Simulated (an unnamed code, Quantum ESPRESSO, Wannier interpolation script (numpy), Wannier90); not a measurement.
# FeO in the unnamed code and in Quantum ESPRESSO with Wannier90, part 2 of 2

Aim: run one cell of FeO through two programs and see how far the Hall conductivities agree.

unnamed code, and Quantum ESPRESSO with Wannier90; PBEsol, plane waves, spinors with spin–orbit coupling; Wannier interpolation.

So far. Step 4 (Sums over the zone): On the meshes from coarse to fine the spin Hall component z:xy at 300 K reads -80, -86 and -83 (hbar/e) S/cm. The last step changes it by about 4 %. Step 5 (Self-consistent run, Quantum ESPRESSO): The run ends ferromagnetic, in the typed pattern.

The database entry behind the starting cell differs from later determinations by our own check (inexact against later determinations), so it need not match the best structure at ambient conditions.

### 6. States on the Wannier mesh

Level of this step: PBEsol plane-wave DFT on spinors with spin-orbit coupling, PseudoDojo norm-conserving fully relativistic potentials (Quantum ESPRESSO).

This interface needs every point of a uniform mesh, without symmetry, and many empty states for the outer window.

nscf.in reads:

```
&control
  calculation = 'nscf', prefix = 'w', outdir = './tmp', pseudo_dir = './pseudo', verbosity = 'low'
/
&system
  ibrav = 0, nat = 2, ntyp = 2
  ecutwfc = 77
  occupations = 'smearing', smearing = 'fd', degauss = 0.003675
  nbnd = 40
  noncolin = .true., lspinorb = .true.
  starting_magnetization(1) = 0.375, angle1(1) = 0.0000, angle2(1) = 0.0000
  nosym = .true., noinv = .true.
/
&electrons
  conv_thr = 1e-09, mixing_beta = 0.4, mixing_mode = 'plain', electron_maxstep = 100, diago_full_acc = .true.
/
CELL_PARAMETERS angstrom
 0.00000000 2.15540000 2.15540000
 2.15540000 0.00000000 2.15540000
 2.15540000 2.15540000 0.00000000
ATOMIC_SPECIES
 Fe 1.0 Fe.upf
 O 1.0 O.upf
ATOMIC_POSITIONS crystal
 Fe 0.00000000 0.00000000 0.00000000
 O 0.50000000 0.50000000 0.50000000
K_POINTS crystal
216
 0.0000000000 0.0000000000 0.0000000000 0.00462963
 0.0000000000 0.0000000000 0.1666666667 0.00462963
 0.0000000000 0.0000000000 0.3333333333 0.00462963
 ... (the rest of the uniform mesh)
```

Started as:

```bash
$ OMP_NUM_THREADS=1 mpirun -n 2 pw.x -nk 2 -in nscf.in > nscf.out
```

Output:

```text
[excerpt: banner, timings and solver notes left out]
[banner, memory and clock lines left out]
     bravais-lattice index     =            0
     lattice parameter (alat)  =       5.7603  a.u.
     unit-cell volume          =     135.1482 (a.u.)^3
     number of atoms/cell      =            2
     number of atomic types    =            2
     number of electrons       =        22.00
     number of Kohn-Sham states=           40
     kinetic-energy cutoff     =      77.0000  Ry
     charge density cutoff     =     308.0000  Ry
[...]
new r_m :   0.2917 (alat units)  1.6802 (a.u.) for type    2
     The potential is recalculated from file :
     ./tmp/w.save/charge-density
     Starting wfcs are   28 randomized atomic wfcs +   12 random wfcs
     Band Structure Calculation
     End of band structure calculation
     Number of k-points >= 100: set verbosity='high' to print the bands.
     the Fermi energy is    14.5668 ev
     (compare with:    14.5662 eV, computed in scf)
     XML data file, pseudopotentials, collected wavefunctions
```

### 7. The interface to Wannier90

Overlaps between neighbouring points give spreads and the position operator; the spin matrices serve the spin current.

pw2wan.in reads:

```
&inputpp
  outdir = './tmp', prefix = 'w', seedname = 'w'
  write_mmn = .true., write_amn = .true., write_spn = .true., spn_formatted = .true.
/
```

Started as:

```bash
$ OMP_NUM_THREADS=1 mpirun -n 2 pw2wannier90.x -in pw2wan.in > pw2wannier90.out
```

Output:

```text
[excerpt: banner, timings and solver notes left out]
[banner, memory and clock lines left out]
     Reading nscf_save data
     ./tmp/w.save/
     IMPORTANT: XC functional enforced from input :
     Exchange-correlation= PBESOL
                           (   1   4  10   8   0   0   0)
     Any further DFT definition will be discarded
     Please, verify this is what you really want
     Check: negative core charge=   -0.000001
     Reading collected, re-writing distributed wavefunctions
      Spin CASE ( non-collinear )
  Wannier mode is: standalone
  -----------------
[...]
0.000000    0.000000    0.000000  0  1  1    1.000000
[... cut ...]
  *** Compute  A projections
  Number of local k points =      216
  AMN calculated
  ---------------
  *** Compute  M
  ---------------
  Number of local k points =      216
  MMN calculated
  ------------------
  *** Compute  Spin
  ------------------
  Number of local k points =      216
  SPIN calculated
  *** Orbital terms are not computed
  *** SHC terms are not computed
  ----------------
  *** Write bands
  ----------------
  *** Plot info is not printed
  *** Parity info is not printed
  ------------
  *** Stop pp
  ------------
     Internal routines:
     Internal routines:
```

### 8. Wannier90

The subspace is chosen for smoothness across the zone with the frozen states kept; with no localisation steps the functions are the projections of the trial orbitals on that subspace.

w.win reads:

```
num_wann = 20
num_bands = 32
exclude_bands = 1-8
dis_win_max = 35.12
dis_froz_max = 15.11
dis_num_iter = 40
dis_conv_tol = 1e-7
dis_mix_ratio = 0.8
num_iter = 0
conv_tol = 1e-6
conv_window = 4
num_print_cycles = 50
guiding_centres = true
spinors = true
spn_formatted = true
write_u_matrices = true
begin projections
f=0.000000,0.000000,0.000000:s;d
f=0.500000,0.500000,0.500000:s;p
end projections
begin unit_cell_cart
ang
 0.00000000 2.15540000 2.15540000
 2.15540000 0.00000000 2.15540000
 2.15540000 2.15540000 0.00000000
end unit_cell_cart
begin atoms_frac
Fe 0.00000000 0.00000000 0.00000000
O 0.50000000 0.50000000 0.50000000
end atoms_frac
mp_grid = 6 6 6
begin kpoints
 0.0000000000 0.0000000000 0.0000000000
 0.0000000000 0.0000000000 0.1666666667
 0.0000000000 0.0000000000 0.3333333333
 ... (the rest of the uniform mesh)
end kpoints
```

Started as:

```bash
$ OMP_NUM_THREADS=1 mpirun -n 2 wannier90.x w > wannier90.out
```

Output:

```text
[excerpt: banners, tables of k-points and intermediate centres left out]
                                    SYSTEM
                                    ------
                              Lattice Vectors (Ang)
                    a_1     0.000000   2.155400   2.155400
                    a_2     2.155400   0.000000   2.155400
                    a_3     2.155400   2.155400   0.000000
                   Unit Cell Volume:      20.02690  (Ang^3)
                        Reciprocal-Space Vectors (Ang^-1)
                    b_1    -1.457545   1.457545   1.457545
[...]
 All done: wannier90 exiting
```

This step gave:

```
gauge-invariant spread : 12.40 Å²
diagonal spread        : 1.04e-5 Å²
off-diagonal spread    : 2.977 Å²
total spread           : 15.38 Å²
```

Interpolated by postw90 (geninterp) along a path through the zone, the model misses the run's bands near the Fermi energy by 6.2 meV r.m.s. (32 meV at most).

### 9. Berry-phase sums

The same sums are made on Wannier90's model.

A script takes Wannier90's subspace and gauge as they are, with no iterations of its own, and reads the exact spin matrices. Pairs of states closer than 0.02 eV are damped in the spin and orbital sums (the key broadening serves the optics alone). Meshes are rounded to multiples of the Wannier mesh, and the results are averaged over the point group, which imposes its zeros and equalities. Vectors are given as (σ_yz, σ_zx, σ_xy). The axis is that of the majority spin, which the programs print as a positive magnetization (up less down electrons); the magnetic moment of electrons points against their spin, so papers that count along it give the other sign.

berry.in reads:

```
seed = w
model = wannier90
reduce_mesh = true
fermi_energy = 14.56615
temperature = 300
threads = 2
electrons = 14
moments = -0.000 -0.000 3.454  0.000 -0.000 0.323
meshes = 42 42 42  84 84 84  126 126 126
outer_window = -6.41 35.12
frozen_window = -6.41 15.11
broadening = 0.1
plane = -0.0 -0.5 -0.5  0 1 0  0 0 1
plane_points = 61
node_window = 0.2
node_mesh = 14
```

Started as:

```bash
$ python berry.py berry.in
```

Output:

```text
Wannier interpolation of Berry-phase quantities

 bands 32, functions 20, k-points 216 (6 6 6), neighbours 8
 states in the outer window: 27 to 31; frozen: 14 to 19
 subspace: Omega_I = 12.4039 A^2 [...]; least singular value of the projections 3.37e-01; [...]; share on the trial orbitals 0.9940
 total spread 15.3809 A^2
   n      centre (A)                     spread (A^2)
   1    0.0000    0.0000    0.0000     2.0005
   2    0.0000    0.0000    0.0000     2.0764
   3    0.0000    0.0000    0.0000     0.4757
   4    0.0000    0.0000    0.0000     0.4988
   5    0.0000    0.0000    0.0000     0.5251
   6    0.0000    0.0000    0.0000     0.6537
[...]
sums are averaged over 16 operations of the point group (8 with time reversal)
 Fermi level of the model for 14 electrons at 300 K: 14.5586 eV (-8 meV from the typed one)
 model ready after 11 s

 anomalous Hall conductivity at the Fermi level (S/cm)
   mesh            T = 0: yz          zx          xy    |  T: yz          zx          xy       seconds   points summed
   42   42   42          0.0         0.0      -179.5  |         0.0         0.0      -181.5      22.9     74088
   84   84   84          0.0         0.0      -237.9  |         0.0         0.0      -222.3      17.2     52704
  126  126  126          0.0         0.0      -180.7  |         0.0         0.0      -215.3      46.9    156816
 mesh 42 42 42: spin Hall z:xy x:yz y:zx     -83.2       7.3      14.5; orbital    -297.2    -279.1    -295.1; Nernst   0.000   0.000   0.589
 mesh 84 84 84: spin Hall z:xy x:yz y:zx     -88.6       7.3      14.9; orbital    -300.6    -270.5    -283.2; Nernst   0.000   0.000  -0.605
 mesh 126 126 126: spin Hall z:xy x:yz y:zx     -86.1       7.1      14.8; orbital    -299.3    -275.5    -287.6; Nernst   0.000   0.000  -0.222
 largest part removed by the averaging on the shifted mesh 42 42 42 (noise of model and mesh): ahc 7, shc 5, ohc 14

 at the Fermi level, T = 300 K: states below 14.000, density of states 1.267 /eV a cell
 anomalous Nernst conductivity yz zx xy (A/(m K)):     0.000     0.000    -0.222
 plasma energies xx yy zz (eV):    4.320    4.320    4.242
 spin moment of the model (muB):    0.000    0.000    3.997
 orbital moment about the atoms (muB):   0.0000   0.0000   0.0768
 spin Hall conductivity ((hbar/e) S/cm); rows current, columns field
   x         0.0        0.0        0.0
             0.0        0.0        7.1
             0.0      -14.8        0.0
   y         0.0        0.0       -7.1
             0.0        0.0        0.0
            14.8        0.0        0.0
   z         0.0      -86.1        0.0
            86.1        0.0        0.0
             0.0        0.0        0.0
 orbital (atom-centred) Hall conductivity ((hbar/e) S/cm); rows current, columns field
   x         0.0        0.0        0.0
             0.0        0.0     -275.5
             0.0      287.6        0.0
   y         0.0        0.0      275.5
             0.0        0.0        0.0
          -287.6        0.0        0.0
   z         0.0     -299.3        0.0
           299.3        0.0        0.0
             0.0        0.0        0.0
[...]
curvature map on 61 x 61 points: largest |Omega| x y z (A^2)      850.5      986.8      996.3

 touching points of neighbouring bands within 0.2 eV: 40 found (4 s; the search isn't exhaustive)
    k (fractional)              lower band  E-EF (eV)  Chern number
   0.0071   0.0071   0.0011       18       0.164 line or unresolved
   0.0471  -0.1521  -0.1050       15      -0.110 line or unresolved
  -0.1521   0.0471  -0.1050       15      -0.110 line or unresolved
  -0.3254  -0.3254  -0.3294       15       0.112 line or unresolved
   0.3254   0.3254   0.3294       15       0.112 line or unresolved
  -0.3254   0.0040   0.0000       15       0.112 line or unresolved
   0.0040  -0.3254   0.0000       15       0.112 line or unresolved
   0.0040   0.0040   0.3294       15       0.112 line or unresolved
  -0.0040  -0.0040  -0.3294       15       0.112 line or unresolved
  -0.4172   0.2518  -0.1654       14      -0.005 line or unresolved
   0.2518  -0.4172  -0.1654       14      -0.005 line or unresolved
  -0.2499   0.4992   0.2493       14      -0.046 line or unresolved
   0.4992  -0.2499   0.2493       14      -0.046 line or unresolved
  -0.4989  -0.2499   0.2512       14      -0.046 line or unresolved
  -0.2499  -0.4989   0.2512       14      -0.046 line or unresolved
   0.2544   0.3907  -0.3550       14       0.032 line or unresolved
   0.3907   0.2544  -0.3550       14       0.032 line or unresolved
   0.2582  -0.3645  -0.1063       14       0.081 line or unresolved
  -0.3645   0.2582  -0.1063       14       0.081 line or unresolved
   0.4923  -0.2499   0.2424       14      -0.046 line or unresolved
  -0.2499   0.4923   0.2424       14      -0.046 line or unresolved
   0.2506   0.4415  -0.3079       14      -0.028 line or unresolved
   0.4415   0.2506  -0.3079       14      -0.028 line or unresolved
  -0.2499  -0.4830   0.2670       14      -0.045 line or unresolved
  -0.4830  -0.2499   0.2670       14      -0.045 line or unresolved
  -0.4864   0.2499  -0.2364       14      -0.045 line or unresolved
   0.2499  -0.4864  -0.2364       14      -0.045 line or unresolved
  -0.4772  -0.2499   0.2728       14      -0.043 line or unresolved
  -0.2499  -0.4772   0.2728       14      -0.043 line or unresolved
   0.4542   0.2502  -0.2956       14      -0.035 line or unresolved
   0.2502   0.4542  -0.2956       14      -0.035 line or unresolved
  -0.4612   0.2501  -0.2111       14      -0.039 line or unresolved
   0.2501  -0.4612  -0.2111       14      -0.039 line or unresolved
   0.4987   0.2499  -0.2514       14      -0.046 line or unresolved
   0.2499   0.4987  -0.2514       14      -0.046 line or unresolved
   0.3895  -0.2545   0.1350       14       0.034 line or unresolved
  -0.2545   0.3895   0.1350       14       0.034 line or unresolved
  -0.4928   0.2499  -0.2429       14      -0.046 line or unresolved
   0.2499  -0.4928  -0.2429       14      -0.046 line or unresolved
  -0.4917  -0.2499   0.2584       14      -0.045 line or unresolved

 done after 104 s
```

Run time: 1.7 min. Hardware: 2 threads; peak memory 0.35 GiB; 3.3 min of CPU time.

The model follows the run's bands within 0.54 eV of the Fermi energy to 6.2 meV r.m.s. and 32 meV at worst, inside the 50 and 400 meV that were set as limits.

On the meshes from coarse to fine the Hall conductivity along the spin axis at 300 K reads -182, -222 and -215 S/cm. The last step changes it by about 3 %.

On the meshes from coarse to fine the spin Hall component z:xy at 300 K reads -83, -89 and -86 (hbar/e) S/cm. The last step changes it by about 3 %, so at the Fermi energy the sum has settled for this model.

### 10. The two chains compared

Potentials: norm-conserving in the unnamed code, norm-conserving in Quantum ESPRESSO (the same PseudoDojo files). Cutoffs 980 and 1047.6 eV, self-consistent meshes 8×8×8 and 8×8×8, smearing 0.05 and 0.05 eV.

```
                                              quantity   unnamed  Quantum ESPRESSO
          Hall conductivity along the spin axis (S/cm)      -197              -215
                spin Hall conductivity ((hbar/e) S/cm)       -83               -86
miss along the path near the Fermi energy, r.m.s. (eV)  0.007398            0.0062
```

The runs together. Table of anomalous Hall conductivity by shift of the Fermi energy, zero at the neutral filling:

```
shift of the Fermi energy (eV)  unnamed (S/cm)  Quantum ESPRESSO (S/cm)
                          -1.4          -3.70                    -2.50
                          -1.2          -2.80                    -1.90
                          -1.0            0.7                     -4.2
                          -0.8            0.1                     -0.9
                          -0.6          -80.3                    -87.5
                          -0.4           -213                     -196
                          -0.2           -172                     -161
                           0.0           -197                     -215
                           0.2           -117                     -170
                           0.4           -582                     -596
                           0.6           -342                     -350
                           0.8          -81.6                    -90.9
                           1.0             81                     82.8
                           1.2           77.1                     85.4
                           1.4           26.8                      111
```

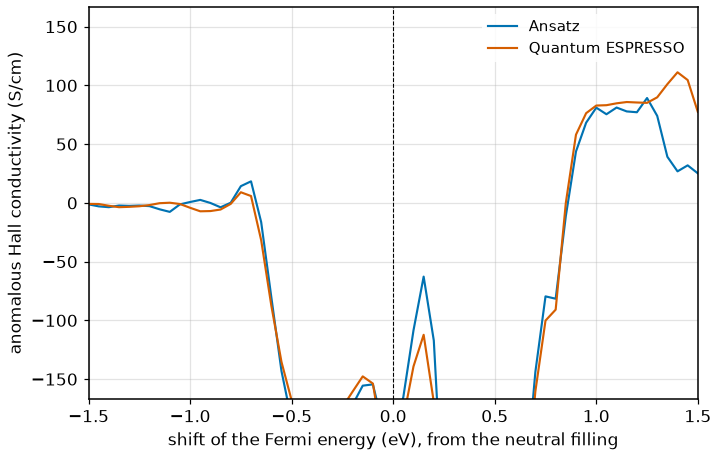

Anomalous Hall conductivity against shift of the Fermi energy.

### 11. Size in conductance quanta

The volume an atom is 10.01 Å³, and its cube root, d = 2.16 Å, serves as a length scale. One conductance quantum over that length gives (e²/h)/d = 3.874×10⁻⁵ S / 2.16×10⁻⁸ cm = 1794 S/cm. The computed -215 S/cm is -0.12 of that. For a sample with a resistivity of 50 μΩ cm (σ = 2×10⁴ S/cm, a value assumed for the example) the Hall angle would be -215/20000 = -1.1 %.

### 12. What came out

```
Hall conductivity along the spin axis, unnamed          : -197 S/cm
Hall conductivity along the spin axis, Quantum ESPRESSO : -215 S/cm
spin Hall conductivity, unnamed                         : -83 (hbar/e) S/cm
spin Hall conductivity, Quantum ESPRESSO                : -86 (hbar/e) S/cm
```

The Hall conductivities, -197 and -215, differ by 8.4 % of the larger, about the size of the last mesh step (13). The spin Hall conductivities, -83 and -86, differ by 3.5 % of the larger. A shift of the Fermi energy by ±0.1 eV moves the largest component of the unnamed-code model between -197 and -108 S/cm, so doping, disorder or another functional can change it much. Leaving out the off-diagonal position elements (the tight-binding limit) moves the Hall vector by 2.0 %. Over the scan the two curves (xy) lie furthest apart at a shift of 1.40 eV (26.8 against 111), which is 14 % of the larger curve's peak. Both models are summed by one script on like meshes, so this tests the states and the Wannier functions, not the sum. The spin operators differ too: projected for the unnamed code, exact for Quantum ESPRESSO. postw90, at 0 K, on coarse meshes and at the typed Fermi energy, gives a spin Hall component z:xy of -102 on 24×24×24; sums at 0 K on such meshes scatter, so these are rough checks. The self-consistent runs give net moments of 4.00 and 4.00 μB a cell. In the results only the spin Hall component with the spin along the moments is given; where spin–orbit splittings are small, it also hangs on the damping of close pairs (0.02 eV here). Only the intrinsic part is computed; wherever there are carriers, scattering adds side-jump and skew parts of either sign. The typed magnetic state was kept; it was not shown to be the lowest, and a real sample may order otherwise. Without a Hubbard U, semilocal functionals describe the d shells of such compounds poorly.

[Logs and program files are shortened in this print: banners, set-up blocks, solver, clock and traceback lines can be left out without a mark of their own.]

[Logs are printed without paths, hosts, clocks, repeated set-up lines and the standing remarks that a program may print on its own settings, such as how far it seeks lower states.]

[Hosts, paths, dates, database ids (printed as entryN), source tags and the programs' standing remarks are cut or masked in the printed files.]

[Where a cell is said to come from a database of computed structures, the database is the Materials Project.]

[Lattice constants of own cells that a recipe calls measured were typed without a cited source.]

[This study's Quantum ESPRESSO runs used version 7.5.]
